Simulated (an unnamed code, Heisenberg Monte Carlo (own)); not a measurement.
**YFe2: the spin model worked by hand**

Given the computed couplings of YFe2, work out by hand what they imply, and check the program's own numbers.

Program: the unnamed code. Level of theory: LDA; plane-wave spin-polarised DFT, collinear, default PAW files, exchange couplings from one run's states. Results are calculated unless marked as measured.

In doubt: couplings from runs with rigid moments are approximate, which bears on exchange couplings and what follows from them.

## 1. The starting structure

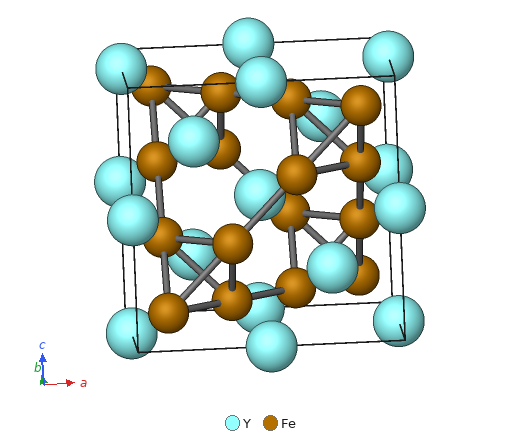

The starting structure, seen slightly off an axis (yttrium light teal, iron orange). This picture shows the conventional cell, with its axes. Some periodic images of atoms are drawn too.

## 2. The couplings

input.yaml

```yaml
crystal:
  lattice:
    - [0.0, 3.6745894854, 3.6745894854]
    - [3.6745894854, 0.0, 3.6745894854]
    - [3.6745894854, 3.6745894854, 0.0]
  atoms:
    - { symbol: "Y", position: [0.25, 0.25, 0.25] }
    - { symbol: "Y", position: [0.0, 0.0, 0.0] }
    - { symbol: Fe, position: [0.625, 0.625, 0.625], spin: 1.9 }
    - { symbol: Fe, position: [0.125, 0.625, 0.625], spin: 1.9 }
    - { symbol: Fe, position: [0.625, 0.125, 0.625], spin: 1.9 }
    - { symbol: Fe, position: [0.625, 0.625, 0.125], spin: 1.9 }
magnetization:
  spin_polarized: true
kpoints:
  mp_grid: { grid: [10, 10, 10] }
  band_path:
    path:
      - [0.0, 0.0, 0.0]
      - [0.5, 0.0, 0.5]
      - [0.625, 0.25, 0.625]
      - [0.375, 0.375, 0.75]
      - [0.0, 0.0, 0.0]
      - [0.5, 0.5, 0.5]
      - [0.5, 0.25, 0.75]
    npoints: 11
hamiltonian:
  xc: lda
scf:
  occupations: { method: fermi_dirac, width: 0.1 }
  lower_state_search: "off"
output:
  write_bands: true
  eigenstates:
    nscf_kmesh: { grid: [14, 14, 14] }
    top_band: c86
    exchange_couplings: { magnetic: [{ species: Fe }] }
checkpoint:
  read: ground.run
```

Started as:

```console
> dft run input.yaml --threads 4 --pin off --max-ram 8192MiB --backend cpu --events-out ev --progress --plain --runs-dir out
```

Numbers of over 12 decimals in the logs are rounded to 6 here.

Log:

```text
[...]
k-point 0 ↑: bands = [... 39 lower, 13.2860, 13.3181, 13.3181, 13.8160, 13.8160, 14.4482, 14.4482, 14.4482, ... 10 higher]
  k-point 1 ↑: bands = [... 39 lower, 13.2819, 13.3067, 13.3067, 13.8725, 13.8725, 14.3156, 14.3156, 14.3887, ... 10 higher]
  k-point 2 ↑: bands = [... 39 lower, 13.2713, 13.3052, 13.3052, 13.7012, 13.7012, 13.7100, 14.4481, 14.6404, ... 10 higher]
  k-point 46 ↓: bands = [... 39 lower, 13.9453, 14.2211, 14.2211, 14.8007, 14.8007, 15.3996, 15.3996, 15.7916, ... 10 higher]
[key lines of the parts left out:]
SCF converged after 2 iterations
Magnetization: 6.4843 μB (46.2422 up, 39.7578 down)
Free energy (F): -25171.061469 eV
Fermi energy:    14.221780 eV
```

The job ended after 3.2 min (4 threads of Arm Neoverse V1, shared host; peak memory 1.5 GiB; 13 min of CPU time).

No rotation is typed; constrained moments failed or did not fit here, and the run fell back to rigid ones.

This run about the ferromagnetic state, at rigid moments, gave the couplings below. The convention is E = −Σ J_ij e_i·e_j over ordered pairs of unit vectors, so every pair counts twice and J > 0 favours parallel moments. The Fe atoms that carry the moments see the same couplings, so one of them stands for all; s is +1 for neighbours whose moment is parallel in this state and −1 for opposed ones.

```
distance (Å)  neighbours z   s  J (meV)
        2.60             6  +1     14.7
        4.50            12  +1   -0.632
        5.20             6  +1     2.36
        5.20             6  +1    -1.05
```

Shells beyond 5.20 Å are left out: from this cut on the running sum stays, over the next shells, within 2.5 % of the sum out to 7.8 Å, so closeness to the program's value is partly built in; the exercise shows the formula.

## 3. Mean-field temperature

Replace the neighbours of one spin by their thermal mean, ⟨e_j⟩ = s_j m ẑ. Since each pair enters the energy twice, the spin feels E = −h e_z with h = 2 J₀ m and J₀ = Σ z s J. A classical unit vector in this field has m = L(h/k_BT), and the Langevin function starts as L(x) ≈ x/3. A solution with m ≠ 0 first appears where 2 J₀/(3 k_BT) = 1.

| distance (Å) | z × s × J | term (meV) | running J₀ (meV) | 2 J₀/3k_B (K) |
| --- | --- | --- | --- | --- |
| 2.60 | 6 × (+1) × (14.7) | 88.2 | 88.2 | 682 |
| 4.50 | 12 × (+1) × (-0.632) | -7.58 | 80.6 | 624 |
| 5.20 | 6 × (+1) × (2.36) | 14.2 | 94.8 | 733 |
| 5.20 | 6 × (+1) × (-1.05) | -6.30 | 88.5 | 685 |

With k_B = 0.08617 meV/K: T = 2 × 88.48 / (3 × 0.08617) = 685 K. The program, summing all shells, gives 682 K.

## 4. Energies of other orders

The energy of a collinear order is −Σ z s J a spin, with the signs s of that order. Summed by program over every pair out to 7.8 Å, against the free energies of self-consistent runs at a smearing of 0.1 eV (meV a magnetic atom, above «ferro ++++»; q in fractions of the reciprocal vectors of the smallest cell):

| typed order | from the couplings | self-consistent | largest moment (μB) |
| --- | --- | --- | --- |
| antiferro q=(0,0,1/2) +−+−+−+− | 44.7 | 63.8 | 1.80 |
| antiferro q=(0,1/2,1/2) +−+−+−+− | 60.5 | 81.3 | 1.76 |
| antiferro q=(0,1/2,1/2) +−+−+−−+ | 91.6 | 111 | 1.77 |
| antiferro ++−− | 108 | 133 | 1.40 |

## 5. What came out

- J₀ from the table: 88.5 meV
- mean-field temperature by hand: 685 K
- mean-field temperature of the program: 682 K

In words: The table gives J₀ = 88.5 meV and a mean-field temperature of 685 K, 0.32 % from the program's value. Summed by distance, the neighbours at 2.60 Å support the order most, with 88.2 meV. The negative terms, 2 of 4, work against the order and lower J₀ by 13.9 meV together. The couplings miss the energies of the other orders by up to 30 %; leaving out the last 1 Å of pairs moves the sums by up to 1.17 meV. Fluctuations lower the estimate: 381 K by Tyablikov, 434 K by Monte Carlo (own code), smoothed heat-capacity peak and 468 K by its susceptibility peak, against 682 K in mean field.

**Limits.** Couplings at another state differ pair by pair by 37 % of their summed size (both at rigid moments), so a Heisenberg model is only rough here. In sibling runs with other settings (doping; 3 of 3 at rigid moments) the mean-field temperature, where this order stays the lowest by its couplings, runs from 483 to 775 K. This exercise is set only for crystals whose listed pairs give the program's mean-field value within 4 %, so that agreement is no test of the method. Temperatures are for classical spins of fixed length. Couplings at rigid moments can miss size and sign. The cell is a computed entry of a database, at its computed volume; whether it is the phase that this substance takes at low temperature was not checked, so the results belong to this structure alone. The program's own search for lower states was off in the run that this rests on.

[Logs and program files are shortened in this print: banners, set-up blocks, solver, clock and traceback lines can be left out without a mark of their own.]

[Logs are printed without paths, hosts, clocks, repeated set-up lines and the standing remarks that a program may print on its own settings, such as how far it seeks lower states.]

[Hosts, paths, dates, database ids (printed as entryN), source tags and the programs' standing remarks are cut or masked in the printed files.]

[Where a cell is said to come from a database of computed structures, the database is the Materials Project.]
